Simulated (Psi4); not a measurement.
# C3H3N (acrylonitrile): TPSSh/6-311+G(d,p)

What is the energy change on altering one bond length of C3H3N (acrylonitrile) at TPSSh/6-311+G**? 

The calculation is run with Psi4 1.11.

**Measured values to compare with.**

From NIST CCCBDB, for the gas: dipole moment 3.87 D.

The results are compared with them further down.

**1. The structure to begin with**

The species is C3H3N (7 atoms), meant as a singlet with charge 0. As SMILES, `C=CC#N`. The shape is that of a PBE0-D4/def2-TZVP optimisation.

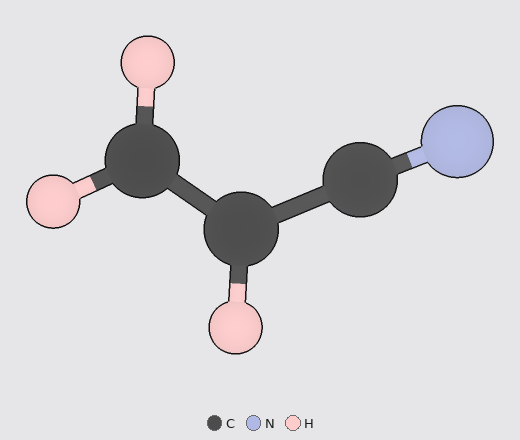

The structure, seen from a chosen angle (carbon dark grey, nitrogen light blue, hydrogen pink).

**2. A single-point energy at TPSSh/6-311+G(d,p)**

Contents of job.py:

```python
import psi4

psi4.set_memory(2200000000)
psi4.set_num_threads(1)
psi4.core.set_output_file('psi4.out', False)

molecule = psi4.geometry("""
C     -0.540840     0.829550    -0.350560
C      0.371580     0.105220     0.289410
C      0.413320    -1.315880     0.218830
N      0.465120    -2.465750     0.175380
H     -1.304630     0.366690    -0.963300
H     -0.540500     1.909410    -0.272510
H      1.135950     0.570750     0.902750
units angstrom
symmetry c1
no_reorient
no_com
""")

options = {'reference': 'rks', 'puream': True, 'e_convergence': 1e-09, 'd_convergence': 1e-08, 'scf_type': 'pk', 'dft_radial_points': 99, 'dft_spherical_points': 590}
psi4.set_options(options)

energy_value, wavefunction = psi4.energy("tpssh/6-311+G**", molecule=molecule, return_wfn=True)
psi4.oeprop(wavefunction, "MULLIKEN_CHARGES", "LOWDIN_CHARGES", "MAYER_INDICES", title="TPSSH")
print('E =', round(energy_value, 9))
for k, v in sorted(psi4.core.scalar_variables().items()):
    print(f'{k:45s} {v:18.10f}')
```

Started as:

```
python job.py
```

psi4.out:

```text
[...]
  Running in c1 symmetry.
[...]
  Nuclear repulsion =   90.529370654291583
[...]
  Multiplicity = 1
[...]
  Nalpha       = 14
  Nbeta        = 14
[...]
    Number of basis functions: 106
[...]
   @RKS iter   1:  -170.57496298982846   -5.01117e-01   7.41498e-03 ADIIS/DIIS
[...]
   @RKS iter  11:  -170.88583544296375   -3.35092e-11   9.24853e-09 DIIS
[...]
    Orbital Energies [Eh]
    ---------------------
    Doubly Occupied:
       1A    -14.254046     2A    -10.172612     3A    -10.157265
       4A    -10.153979     5A     -0.898208     6A     -0.806569
       7A     -0.647514     8A     -0.528996     9A     -0.470616
      10A     -0.406886    11A     -0.374458    12A     -0.352391
      13A     -0.330961    14A     -0.286920
[...]
  @RKS Final Energy:  -170.88583544296375
   => Energetics <=
    Nuclear Repulsion Energy =             90.5293706542915828
    One-Electron Energy =                -408.0962905774341607
    Two-Electron Energy =                 168.6151783298198552
    DFT Exchange-Correlation Energy =     -21.9340938496410338
    Empirical Dispersion Energy =           0.0000000000000000
    VV10 Nonlocal Energy =                  0.0000000000000000
    Total Energy =                       -170.8858354429637529
[...]
 Multipole Moments:
 ------------------------------------------------------------------------------------
     Multipole            Electronic (a.u.)      Nuclear  (a.u.)        Total (a.u.)
 ------------------------------------------------------------------------------------
 L = 1.  Multiply by 2.5417464519 to convert [e a0] to [Debye]
 Dipole X            :         -7.7654535            7.5797293           -0.1857242
 Dipole Y            :         33.1236443          -31.5585397            1.5651046
 Dipole Z            :         -3.5066279            3.4783811           -0.0282468
 Magnitude           :                                                    1.5763387
[...]
  Mulliken Charges: (a.u.)
   Center  Symbol    Alpha    Beta     Spin     Total
       1     C     3.17710  3.17710  0.00000 -0.35419
       2     C     2.89113  2.89113  0.00000  0.21774
       3     C     3.04284  3.04284  0.00000 -0.08569
       4     N     3.64885  3.64885  0.00000 -0.29770
       5     H     0.41411  0.41411  0.00000  0.17179
       6     H     0.41560  0.41560  0.00000  0.16880
       7     H     0.41038  0.41038  0.00000  0.17925
   Total alpha = 14.00000, Total beta = 14.00000, Total charge = -0.00000
  Lowdin Charges: (a.u.)
[...]
```

The script printed:

```text
E = -170.885835443
CURRENT ENERGY                                   -170.8858354430
CURRENT REFERENCE ENERGY                         -170.8858354430
DD SOLVATION ENERGY                                 0.0000000000
DFT FUNCTIONAL TOTAL ENERGY                      -170.8858354430
DFT TOTAL ENERGY                                 -170.8858354430
DFT VV10 ENERGY                                     0.0000000000
DFT XC ENERGY                                     -21.9340938496
GRID ELECTRONS ALPHA                               13.9999999905
GRID ELECTRONS BETA                                13.9999999905
GRID ELECTRONS TOTAL                               27.9999999809
NUCLEAR REPULSION ENERGY                           90.5293706543
ONE-ELECTRON ENERGY                              -408.0962905774
PCM POLARIZATION ENERGY                             0.0000000000
PE ENERGY                                           0.0000000000
SCF ITERATION ENERGY                             -170.8858354430
SCF ITERATIONS                                     11.0000000000
SCF TOTAL ENERGY                                 -170.8858354430
TWO-ELECTRON ENERGY                               168.6151783298
XC GRID RADIAL POINTS                              99.0000000000
XC GRID SPHERICAL POINTS                          590.0000000000
XC GRID TOTAL POINTS                           393581.0000000000
```

It took 35 s on 1 thread of AMD EPYC 9R45 (Zen 5), shared host; peak memory 0.99 GiB.

**3. The distorted shape**

Contents of c3h3n.xyz:

```xyz
7
C3H3N
C     -0.814541     1.046829    -0.542533
C      0.371580     0.105220     0.289410
C      0.413320    -1.315880     0.218830
N      0.465120    -2.465750     0.175380
H     -1.578331     0.583969    -1.155273
H     -0.814201     2.126689    -0.464483
H      1.135950     0.570750     0.902750
```

Contents of job.py:

```python
import psi4

psi4.set_memory(2200000000)
psi4.set_num_threads(1)
psi4.set_output_file('c3h3n.out', False)

with open('c3h3n.xyz') as f:
    atoms = ''.join(f.readlines()[2:])
mol = psi4.geometry('0 1\n' + atoms + 'symmetry c1')

psi4.set_options({
    'puream': True,
    'e_convergence': 1e-09,
    'd_convergence': 1e-08,
    'scf_type': 'pk',
    'dft_radial_points': 99,
    'dft_spherical_points': 590,
})

E, wfn = psi4.energy("tpssh/6-311+G**", return_wfn=True)
psi4.oeprop(wfn, "LOWDIN_CHARGES", "DIPOLE", "WIBERG_LOWDIN_INDICES")
print(f'total energy {E:.8f} hartree = {E * 27.211386:.5f} eV')
```

Started as:

```
python job.py
```

c3h3n.out:

```text
[...]
  Running in c1 symmetry.
[...]
  Nuclear repulsion =   84.578612244909692
[...]
  Multiplicity = 1
[...]
  Nalpha       = 14
  Nbeta        = 14
[...]
    Number of basis functions: 106
[...]
   @RKS iter   1:  -170.53640053790343   -7.87636e-01   6.67743e-03 DIIS/ADIIS
[...]
   @RKS iter  13:  -170.80092347850359   -1.84173e-11   4.40194e-09 DIIS
[...]
    Orbital Energies [Eh]
    ---------------------
    Doubly Occupied:
       1A    -14.257677     2A    -10.213289     3A    -10.206082
       4A    -10.159575     5A     -0.900677     6A     -0.751825
       7A     -0.666229     8A     -0.506557     9A     -0.440867
      10A     -0.425578    11A     -0.366313    12A     -0.356481
      13A     -0.329453    14A     -0.252679
[...]
  @RKS Final Energy:  -170.80092347850359
   => Energetics <=
    Nuclear Repulsion Energy =             84.5786122449096922
    One-Electron Energy =                -396.1572762055406542
    Two-Electron Energy =                 162.5369549156844755
    DFT Exchange-Correlation Energy =     -21.7592144335571334
    Empirical Dispersion Energy =           0.0000000000000000
    VV10 Nonlocal Energy =                  0.0000000000000000
    Total Energy =                       -170.8009234785035915
[...]
 Multipole Moments:
 ------------------------------------------------------------------------------------
     Multipole            Electronic (a.u.)      Nuclear  (a.u.)        Total (a.u.)
 ------------------------------------------------------------------------------------
 L = 1.  Multiply by 2.5417464519 to convert [e a0] to [Debye]
 Dipole X            :          1.1713326           -1.4384981           -0.2671655
 Dipole Y            :         -3.2582528            4.8417256            1.5834729
 Dipole Z            :          0.6540131           -0.7427096           -0.0886965
 Magnitude           :                                                    1.6083006
[...]
```

On the terminal:

```text
total energy -170.80092348 hartree = -4647.72986 eV
```

Wall time 40 s (1 thread of AMD EPYC 9R45 (Zen 5), shared host); peak memory 0.97 GiB.

**4. What came out**

Level: TPSSh/6-311+G**.

| quantity | value |
| --- | --- |
| first shape: total energy | -170.88584 Eh |
| first shape: dipole moment | 4.01 D |
| first shape: HOMO energy | -7.81 eV |
| first shape: LUMO energy | -2.16 eV |
| first shape: HOMO–LUMO gap | 5.64 eV |
| distorted shape: total energy | -170.80092 Eh |
| distorted shape: dipole moment | 4.09 D |
| distorted shape: HOMO energy | -6.88 eV |
| distorted shape: LUMO energy | -3.60 eV |
| distorted shape: HOMO–LUMO gap | 3.27 eV |
| energy change with the C1–C2 bond stretched from 1.329 to 1.728 Å | 2.311 eV |

**Reading.** With the C1–C2 bond stretched from 1.329 to 1.728 Å the energy rises by 2.31 eV (223 kJ/mol). The first shape isn't relaxed at this level, so the change isn't measured from a minimum. Mulliken charges (first shape) run from -0.35 on C1 to +0.22 on C2; in a basis this large or diffuse they mean little. The measured dipole moment is 3.87 D (NIST CCCBDB); the computed value is 0.14 D (4 %) too high.
